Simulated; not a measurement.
## Pd (Fm-3m) as a conductor: channels at the Fermi level

Aim: how many channels does Pd (Fm-3m) offer at the Fermi level, and how does that depend on direction?

Main program and level: unnamed code; plane-wave DFT, PBE, PAW files; ballistic transport by layer matching (Landauer), zero bias.

### 1. Set-up

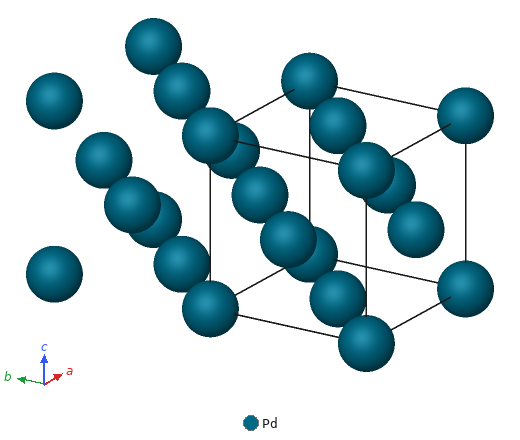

The cell as given, from a free direction (palladium blue). 1×2×1 cells are drawn. This picture shows the conventional cell, with its axes. Some periodic images of atoms are drawn too.

### 2. The bulk crystal

A single point of the primitive cell comes first: the pressure and the density of states show where the cell and the Fermi level stand, and the states by energy give velocity sums over the whole Fermi surface.

Input file input.yaml:

```yaml
crystal:
  lattice:
    - [0.0, 1.9449, 1.9449]
    - [1.9449, 0.0, 1.9449]
    - [1.9449, 1.9449, 0.0]
  atoms:
    - { symbol: Pd, position: [0.0, 0.0, 0.0] }
hamiltonian:
  xc: pbe
scf:
  occupations: { method: fermi_dirac, width: 0.05 }
kpoints:
  mp_grid: { grid: [18, 18, 18] }
output:
  states_by_energy: { minimum_broadening: 0.025 }
  dos: { projected: false, e_range: [-8, 6], de: 0.05 }
  forces: true
  stress: true
```

Command:

```sh
> dft run input.yaml --threads 4 --pin off --max-ram 14336MiB --backend cpu --events-out ev --progress --plain --runs-dir out
```

Numbers of over 12 decimals in the logs are rounded to 6 here.

The program printed:

```text
Engine: dft, aarch64-unknown-linux-gnu
Pseudopotentials: kind: paw
Pseudopotential: Pd, paw, valence charge 18, recommended cutoff 420 eV (normal), Pd.paw
Functional definition: PBE
  parameter kappa = 0.804
  parameter beta = 0.066725
  exchange = pbe_x(kappa = kappa, mu = beta*pi^2/3)
  correlation = pbe_c(beta = beta)
Crystal: 1 atoms, lattice volume = 14.714 Å³
Basis set: ecut = 420 eV, 283 PW (Γ), exchange–correlation on 40×40×40 points (8 copies of the dense FFT grid, shifted against one another)
Bands: 13, of which v1, the nominal top of the filled ones, is band 9 counted from 1 (8 counted from 0)
Symmetry: 48 space group operations
Space group: Fm-3m (ITA 225), of the structure as read, at distance tolerance 2.5e-5 Å
k-points: 195 of 5832
Non-local potential: Pd, projectors of the file, l = 0: 2, l = 1: 2, l = 2: 2, l = 3: 1
PAW form: soft (Blöchl's): semilocal exchange-correlation on the pseudo side does not see the compensation charge
PAW one-centre angular grid: Pd, 590 points (default); XC on 64 Gauss nodes
Initial density: superposition of atomic densities (neutral atoms: chi_scale 0, normalization atom), corrected by the library's trained network
Initial wavefunctions: pseudopotential atomic-orbital guess
Functional: x = pbe(κ = 0.804, μ = 0.219515), c = pbe(β = 0.066725)
SCF iter   1: F=—  HF=-6972.847843 eV  |F-HF|=—  |Δ(HF+E_count)|=         —  Δρ=4.22e-3  dr2=1.56e-3  ethr=1.77e-3  ⟨swp⟩=5.4  Hψ=14820  notcnv=0
preconditioner: auto → none  [metal: Δε(μ)=0.008 eV  Ē_g=14.289 eV  σ=0.050 eV  W_gap=0.04  n_scr=8 (ndim 8)  ℏωp=30.6 eV  f_vac=0.000  D(μ)=2.25/eV (n_scr^D=26)  sad-step TF]
SCF iter   2: F=—  HF=-6972.847597 eV  |F-HF|=—  |Δ(HF+E_count)|=   2.45e-4  Δρ=1.89e-3  dr2=1.90e-4  ethr=8.66e-6  ⟨swp⟩=1.2  Hψ=4184  notcnv=0
SCF iter   3: F=—  HF=-6972.847680 eV  |F-HF|=—  |Δ(HF+E_count)|=   8.24e-5  Δρ=4.98e-4  dr2=1.94e-5  ethr=1.06e-6  ⟨swp⟩=1.0  Hψ=2542  notcnv=0
SCF iter   4: F=—  HF=-6972.847683 eV  |F-HF|=—  |Δ(HF+E_count)|=   3.52e-6  Δρ=5.88e-5  dr2=2.27e-7  ethr=1.08e-7  ⟨swp⟩=2.4  Hψ=3465  notcnv=0
iter 5 did not close the SCF: its close was put off for the readings that it lacked (scf_convergence_deferred on its scf_iter line)
SCF iter   5: F=-6972.847683 eV  HF=-6972.847683 eV  |F-HF|=1.17e-9  |Δ(HF+E_count)|=   9.69e-8  Δρ=7.12e-6  dr2=3.03e-9  ethr=1.26e-9  ⟨swp⟩=2.7  Hψ=4440  notcnv=0
SCF iter   6: F=-6972.847683 eV  HF=-6972.847683 eV  |F-HF|=1.64e-11  |Δ(HF+E_count)|=  7.65e-10  Δρ=8.90e-7  dr2=3.16e-11  ethr=1.68e-11  ⟨swp⟩=2.0  Hψ=6639  notcnv=0
SCF 1 converged in 6 iterations: F = -6972.847683 eV  dr2 = 3.16e-11
  greatest PAW one-centre occupation: 0.999 electrons in one spin orbital (limit 2), on the Pd atom at site 0 (counted from 0), in its partial waves of l = 0
NSCF: frozen V_eff on 8 k-points
SCF converged after 6 iterations
Free energy (F): -6972.847683 eV
Harris-Foulkes:  -6972.847683 eV  (|F-HF|=1.64e-11)
Internal energy: -6972.829691 eV  (E = F + TS)
E sigma→0 (E₀):  -6972.838687 eV
Entropy (-TS):   -0.017993 eV (-17.993 meV/atom)
Fermi energy:    19.887846 eV
--- Per-component energies (eV) ---
  E_band       = -135.383907
  E_kinetic    = 514.093029
  E_local      = -1745.404391  (includes V_loc(G=0)·N_el)
  E_nonlocal   = 217.101658
  E_hartree    = 710.093047
  E_xc         = -168.927327
  E_vxc        = -211.975353  (∫ρ·V_xc dr)
  E_paw        = -3750.209375  (= ΣΔE_a)
  E_vpaw       = -329.385360  (= ΣTr[D̂ρ^β])
  E_aug_tail   = 0.000233  (compensation charges beyond the density's cutoff)
  E_ewald      = -2749.576566
  E_smearing   = -0.017993  (= −TS)
  E_closure    = 0.000000  (closes the sum)
  Σ components = -6972.847683   (vs F -6972.847683, Δ=0.00e0)
--- Forces (eV/Å), atoms counted from 1 ---
  atom   1  Pd    -0.00000000     0.00000000     0.00000000
  max |Σ_I F_I| component: 6.37e-32 eV/Å
--- Stress (GPa, compression-positive) ---
        7.604826       0.000000       0.000000
       -0.000000       7.604826      -0.000000
       -0.000000       0.000000       7.604826
  P = ⅓ Tr σ = 7.6048 GPa (76.048 kbar)
--- Band table (eV; the first three rows and the last of 195) ---
  k-point 0: bands = [... 5 lower, 17.0301, 17.0301, 17.0301, 18.6488, 18.6488, 36.9051, 41.6257, 41.6257]
  k-point 1: bands = [... 5 lower, 16.9896, 17.0696, 17.0696, 18.6296, 18.6296, 37.0261, 40.9037, 41.7574]
  k-point 2: bands = [... 5 lower, 16.8887, 17.1726, 17.1726, 18.5894, 18.5894, 37.3024, 39.4121, 42.1325]
  k-point 194: bands = [... 5 lower, 16.1285, 16.8763, 18.6040, 20.1809, 28.0560, 29.5426, 30.2648, 31.5391]
```

The job ended after 39 s (4 threads of Arm Neoverse V2, shared host; peak memory 1 GiB).

Numbers from this step:

```
free energy             : -6972.8477 eV
energy at zero smearing : -6972.8387 eV
Fermi energy            : 19.89 eV
pressure                : 7.605 GPa
```

The density of states has structure finer than the step of the table below, so its rows give means over 0.5 eV, whole bins alone (the curve runs from -8 to 6 eV). Peaks (eV: height): -4.65: 2.64, -2.55: 3.67, -2.05: 2.09, -1.30: 2.11, -0.10: 3.13.

Cut short of the highest computed levels, where the bands run out. The density of states by energy, zero at the Fermi level; means over each step:

```csv
energy (eV),density of states (states/eV a cell)
-7.5,0
-7.0,0.0249
-6.5,0.0670
-6.0,0.106
-5.5,0.240
-5.0,1.45
-4.5,2.23
-4.0,1.51
-3.5,1.61
-3.0,1.85
-2.5,2.65
-2.0,1.62
-1.5,1.95
-1.0,1.67
-0.5,1.74
0.0,2.12
0.5,0.265
1.0,0.240
1.5,0.244
2.0,0.250
2.5,0.249
3.0,0.252
3.5,0.257
4.0,0.246
4.5,0.235
5.0,0.217
5.5,0.195
```

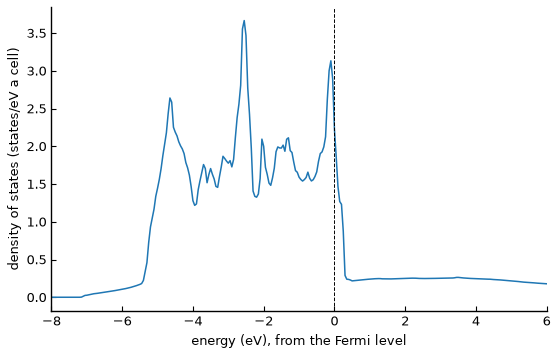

Density of states, plotted against energy.

The pressure of 7.6 GPa shows that this functional would expand the cell, by an amount that the stiffness sets; the lattice is kept as given.

### 3. Current along the normal of (100)

System of this step: Pd. Symmetry: Fm-3m, No. 225, cubic system. Conventional cell: a = 3.890 Å, b = 3.890 Å, c = 3.890 Å, α = 90.00°, β = 90.00°, γ = 90.00°. Nearest to Pd lie 12 Pd at 2.75 Å. built on the (1 0 0) plane.

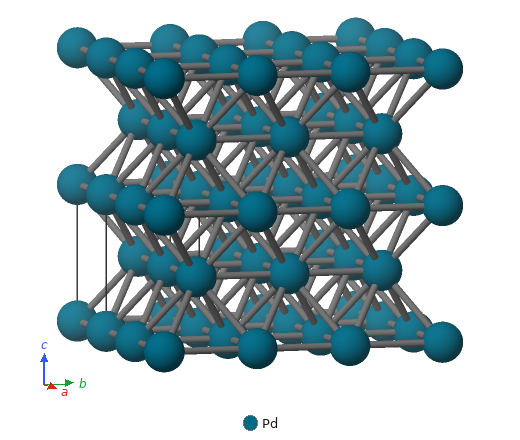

The cell of this step (palladium blue). 3×3×2 cells are drawn. Some periodic images of atoms are drawn too.

Input file input.yaml:

```yaml
crystal:
  lattice:
    - [2.7505039575, 0.0, 0.0]
    - [0.0, 2.7505039575, 0.0]
    - [0.0, 0.0, 3.8898]
  atoms:
    - { symbol: Pd, position: [0.0, 0.0, 0.0] }
    - { symbol: Pd, position: [0.5, 0.5, 0.5] }
hamiltonian:
  xc: pbe
scf:
  occupations: { method: fermi_dirac, width: 0.05 }
kpoints:
  mp_grid: { grid: [14, 14, 10] }
output:
  transmission:
    leads: [[0, 0]]
    kmesh: [30, 30]
    e_range: [-0.27, 0.27]
    de: 0.036
```

The program printed:

```text
[...]
Crystal: 2 atoms, lattice volume = 29.427 Å³
Basis set: ecut = 420 eV, 585 PW (Γ)
Bands: 22, of which v1, the nominal top of the filled ones, is band 18 counted from 1 (17 counted from 0)
Symmetry: 32 space group operations
[...]
k-points: 216 of 1960
[...]
SCF iter   1: F=—  HF=-13945.684408 eV  |F-HF|=—  |Δ(HF+E_count)|=         —  Δρ=4.01e-3  dr2=2.89e-3  ethr=1.77e-3  ⟨swp⟩=5.7  Hψ=21533  notcnv=0
[...]
SCF iter   6: F=-13945.684393 eV  HF=-13945.684393 eV  |F-HF|=4.00e-10  |Δ(HF+E_count)|=   1.45e-8  Δρ=3.02e-6  dr2=2.08e-9  ethr=1.30e-10  ⟨swp⟩=1.0  Hψ=11233  notcnv=0
SCF 1 converged in 6 iterations: F = -13945.684393 eV  dr2 = 2.08e-9
[...]
transmission: 84 of 816 steps passed
transmission: 168 of 816 steps passed
[...]
transmission: 816 of 816 steps passed
SCF converged after 6 iterations
Free energy (F): -13945.684393 eV
[...]
Internal energy: -13945.644351 eV  (E = F + TS)
E sigma→0 (E₀):  -13945.664372 eV
Entropy (-TS):   -0.040042 eV (-20.021 meV/atom)
Fermi energy:    19.884963 eV
[...]
--- Band table (eV; the first three rows and the last of 216) ---
  k-point 0: bands = [... 14 lower, 18.6471, 18.6476, 19.8292, 20.1775, 20.1775, 23.2274, 30.6465, 33.0728]
  k-point 1: bands = [... 14 lower, 18.5776, 18.6737, 19.7976, 20.0626, 20.0626, 22.6505, 31.3650, 33.3223]
  k-point 2: bands = [... 14 lower, 18.3848, 18.7515, 19.7069, 19.7479, 19.7479, 21.3719, 33.0528, 34.0344]
  k-point 215: bands = [... 14 lower, 18.5501, 18.5501, 20.1794, 20.1794, 28.8082, 28.8082, 28.8082, 28.8082]
--- Transmission ---
  basis      : 69 plane waves across, 6 finite elements along
  points     : 136, standing for a mesh of 30 x 30
  filling    : by the input's occupations and mesh, since the crystals that have channels conduct as metals do. If one of these is a semiconductor, that mesh has misplaced its level
  energies   : 16 from -0.270000 to 0.270000 eV about the Fermi level, 0.036000 eV apart; the leads are filled to 0.000000 eV, and channels, transmission and decay are at 0.018000 eV
  crystal 0  : Pd2, at the sites [0, 0], period 3.8898 Å: whole cells are its period
    offset         : up to 0.0000 Å between an atom of the period and one for which it stands
    filled         : 4.7 meV over the level at which it is neutral
    channels       : 1.570000e0 a spin
    conductance    : 1.7270e15 S/m² at 300 K; may be off by some 0.0 % by where its bands' edges are placed, 3.8 % from the k-mesh, 1.6 % from the distance to neutral
    slowest decay  : 0.0150 /Å at (0.3667, 0.1333)
```

It took 42 s on 4 threads; peak memory 0.37 GiB.

This step gave:

```
free energy                                : -13945.6844 eV
energy at zero smearing                    : -13945.6644 eV
Fermi energy                               : 19.88 eV
cell area                                  : 7.565 Å²
ballistic conductance of the lead          : 1.73e15 S/m²
estimated errors of the lead's conductance : 0, 3.8, 1.6 % (band edges, k-mesh, distance from neutral)
lead conductance per cell                  : 1.686 G₀
```

Per spin. Table of open channels, zone mean, lead by energy, zero at the Fermi level:

```csv
energy (eV),"open channels, zone mean, lead"
-0.270,2.44
-0.234,2.38
-0.198,2.34
-0.162,2.33
-0.126,2.36
-0.090,2.19
-0.054,2.04
-0.018,1.74
0.018,1.57
0.054,1.37
0.090,1.24
0.126,1.11
0.162,1.06
0.198,0.93
0.234,0.934
0.270,0.832
```

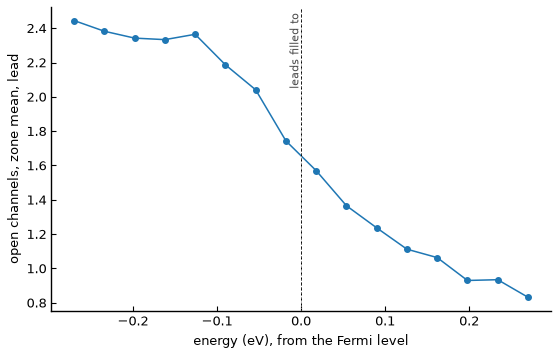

Open channels, zone mean, lead against energy.

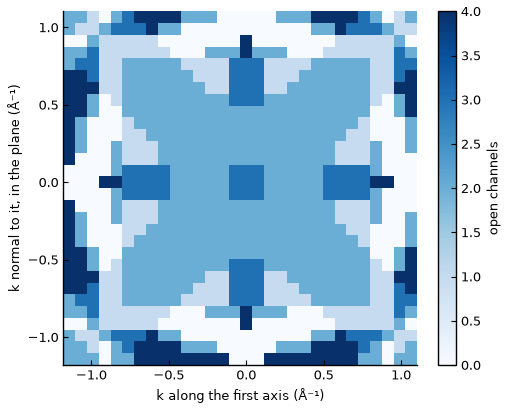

Open channels over k1 and k2. At -0.0180 eV from the Fermi level (the log's summary may quote the solved energy on the other side of it).

K parallel (0, 0); listed up to 1.5 Å⁻¹. The Im kz of the slowest decaying states by energy, zero at the Fermi level:

```csv
energy (eV),decay 1 (Å⁻¹),decay 2 (Å⁻¹),decay 3 (Å⁻¹)
-0.270,0.545,0.796,-
-0.234,0.554,0.800,-
-0.198,0.562,0.803,-
-0.162,0.571,0.807,-
-0.126,0.579,0.810,-
-0.090,0.587,0.813,-
-0.054,0.0410,0.595,0.816
-0.018,0.175,0.603,0.819
0.018,0.243,0.610,0.823
0.054,0.295,0.618,0.826
0.090,0.338,0.625,0.829
0.126,0.375,0.632,0.832
0.162,0.408,0.639,0.834
0.198,0.438,0.646,0.837
0.234,0.466,0.653,0.840
0.270,0.491,0.660,0.843
```

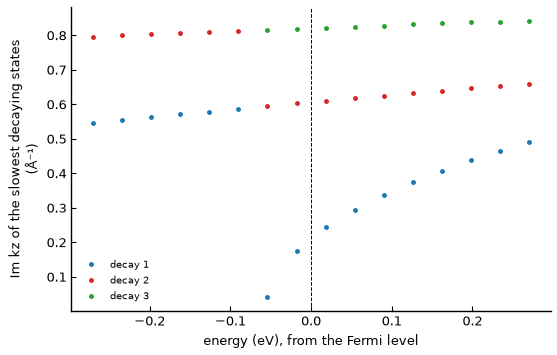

Im kz of the slowest decaying states against energy.

The program's largest error estimate for it is 3.8 %, from the k-mesh.

By hand: G/A = G0 N/A = 7.748×10⁻⁵ S × 1.686 / 7.565×10⁻²⁰ m² = 1.73×10¹⁵ S/m², with N the thermal mean of the channels per spin.

### 4. Current along the normal of (110)

The cell is set up so that its first two vectors span the (110) plane. A perfect crystal passes every channel, so the count of right-moving states at the Fermi level is the result.

This run holds the same structure in another cell (b 2.751 → 3.890 Å, c 3.890 → 2.751 Å).

Input file input.yaml:

```yaml
crystal:
  lattice:
    - [2.7505039575, 0.0, 0.0]
    - [0.0, 3.8898, 0.0]
    - [0.0, 0.0, 2.7505039575]
  atoms:
    - { symbol: Pd, position: [0.0, 0.0, 0.0] }
    - { symbol: Pd, position: [0.5, 0.5, 0.5] }
hamiltonian:
  xc: pbe
scf:
  occupations: { method: fermi_dirac, width: 0.05 }
kpoints:
  mp_grid: { grid: [14, 10, 14] }
output:
  transmission:
    leads: [[0, 0]]
    kmesh: [30, 22]
    e_range: [-0.27, 0.27]
    de: 0.036
```

The program printed:

```text
[...]
Crystal: 2 atoms, lattice volume = 29.427 Å³
Basis set: ecut = 420 eV, 585 PW (Γ)
Bands: 22, of which v1, the nominal top of the filled ones, is band 18 counted from 1 (17 counted from 0)
Symmetry: 32 space group operations
[...]
k-points: 216 of 1960
[...]
SCF iter   1: F=—  HF=-13945.684410 eV  |F-HF|=—  |Δ(HF+E_count)|=         —  Δρ=4.01e-3  dr2=2.89e-3  ethr=1.77e-3  ⟨swp⟩=5.6  Hψ=21583  notcnv=0
[...]
SCF iter   6: F=-13945.684393 eV  HF=-13945.684393 eV  |F-HF|=3.87e-10  |Δ(HF+E_count)|=   1.45e-8  Δρ=3.06e-6  dr2=2.13e-9  ethr=1.31e-10  ⟨swp⟩=1.0  Hψ=11114  notcnv=0
SCF 1 converged in 6 iterations: F = -13945.684393 eV  dr2 = 2.13e-9
[...]
transmission: 80 of 768 steps passed
transmission: 156 of 768 steps passed
[...]
transmission: 768 of 768 steps passed
SCF converged after 6 iterations
Free energy (F): -13945.684393 eV
[...]
Internal energy: -13945.644351 eV  (E = F + TS)
E sigma→0 (E₀):  -13945.664372 eV
Entropy (-TS):   -0.040042 eV (-20.021 meV/atom)
Fermi energy:    19.884963 eV
[...]
--- Band table (eV; the first three rows and the last of 216) ---
  k-point 0: bands = [... 14 lower, 18.6471, 18.6476, 19.8292, 20.1775, 20.1775, 23.2274, 30.6465, 33.0728]
  k-point 1: bands = [... 14 lower, 18.6005, 18.6516, 19.7320, 19.7913, 20.1388, 23.7378, 30.6120, 32.4110]
  k-point 2: bands = [... 14 lower, 18.4740, 18.6873, 19.0297, 19.4696, 20.0240, 24.8711, 30.3547, 31.0844]
  k-point 215: bands = [... 14 lower, 18.5501, 18.5501, 20.1794, 20.1794, 28.8082, 28.8082, 28.8082, 28.8082]
--- Transmission ---
  basis      : 93 plane waves across, 4 finite elements along
  points     : 192, standing for a mesh of 30 x 22
[...]
crystal 0  : Pd2, at the sites [0, 0], period 2.7505 Å: whole cells are its period
[...]
filled         : 5.7 meV over the level at which it is neutral
    channels       : 2.240909e0 a spin
[...]
slowest decay  : 0.0346 /Å at (0.2333, 0.5000)
```

It took 2.1 min on 4 threads; peak memory 0.38 GiB.

This step gave:

| Item | Value |
| --- | --- |
| cell area | 10.70 Å² |
| ballistic conductance of the lead | 1.74e15 S/m² |
| estimated errors of the lead's conductance | 0, 2.6, 1.8 % (band edges, k-mesh, distance from neutral) |
| lead conductance per cell | 2.398 G₀ |

Per spin. Table of open channels, zone mean, lead by energy, zero at the Fermi level:

```csv
energy (eV),"open channels, zone mean, lead"
-0.270,3.23
-0.234,3.30
-0.198,3.22
-0.162,3.28
-0.126,3.18
-0.090,3.07
-0.054,2.91
-0.018,2.51
0.018,2.24
0.054,1.99
0.090,1.81
0.126,1.66
0.162,1.58
0.198,1.36
0.234,1.32
0.270,1.06
```

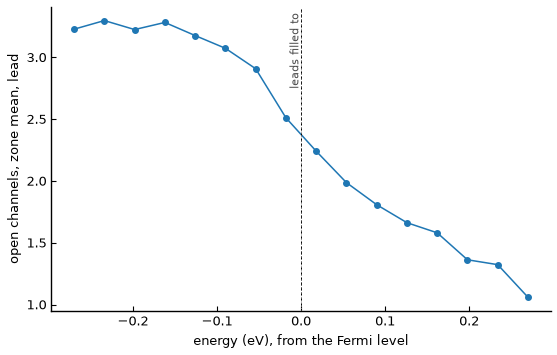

Open channels, zone mean, lead against energy.

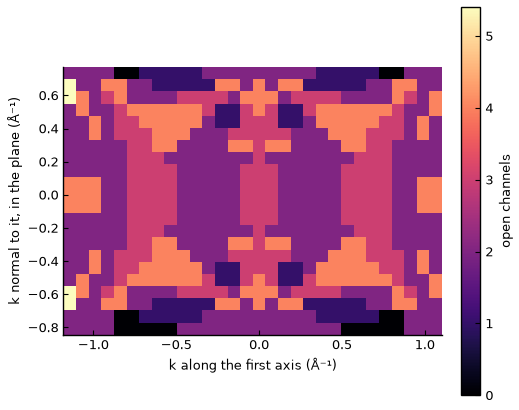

Open channels over k1 and k2. At -0.0180 eV from the Fermi level (the log's summary may quote the solved energy on the other side of it).

K parallel (0, 0); listed up to 1.5 Å⁻¹. The Im kz of the slowest decaying states by energy, zero at the Fermi level:

```csv
energy (eV),decay 1 (Å⁻¹),decay 2 (Å⁻¹),decay 3 (Å⁻¹),decay 4 (Å⁻¹)
-0.270,0.601,0.612,0.794,1.17
-0.234,0.603,0.62,0.797,1.17
-0.198,0.605,0.628,0.800,1.18
-0.162,0.607,0.635,0.802,1.18
-0.126,0.609,0.643,0.805,1.18
-0.090,0.611,0.650,0.808,1.19
-0.054,0.0242,0.613,0.657,0.810
-0.018,0.100,0.615,0.663,0.813
0.018,0.139,0.617,0.670,0.815
0.054,0.169,0.619,0.676,0.817
0.090,0.194,0.621,0.682,0.820
0.126,0.215,0.623,0.688,0.822
0.162,0.234,0.624,0.694,0.824
0.198,0.252,0.626,0.700,0.826
0.234,0.268,0.628,0.705,0.829
0.270,0.282,0.630,0.711,0.831
```

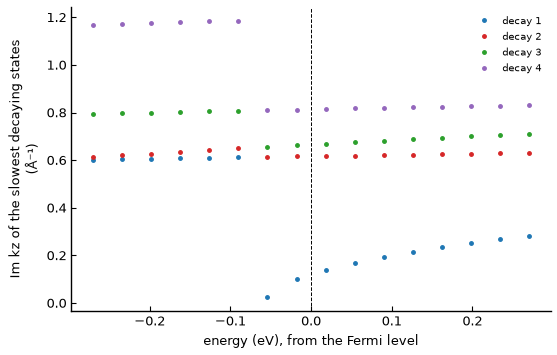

Im kz of the slowest decaying states, plotted against energy.

The ballistic conductance of the lead is 1.7e15 S/m², 0.54 % over the 1.7e15 S/m² of the last finished run, within the error estimates, leads' steps apart, of 3.8 and 2.6 %.

[end of part 1 of 3]

[Logs are printed without paths, hosts, clocks, repeated set-up lines and the standing remarks that a program may print on its own settings, such as how far it seeks lower states.]

[Hosts, paths, dates, database ids (printed as entryN), source tags and the programs' standing remarks are cut or masked in the printed files.]
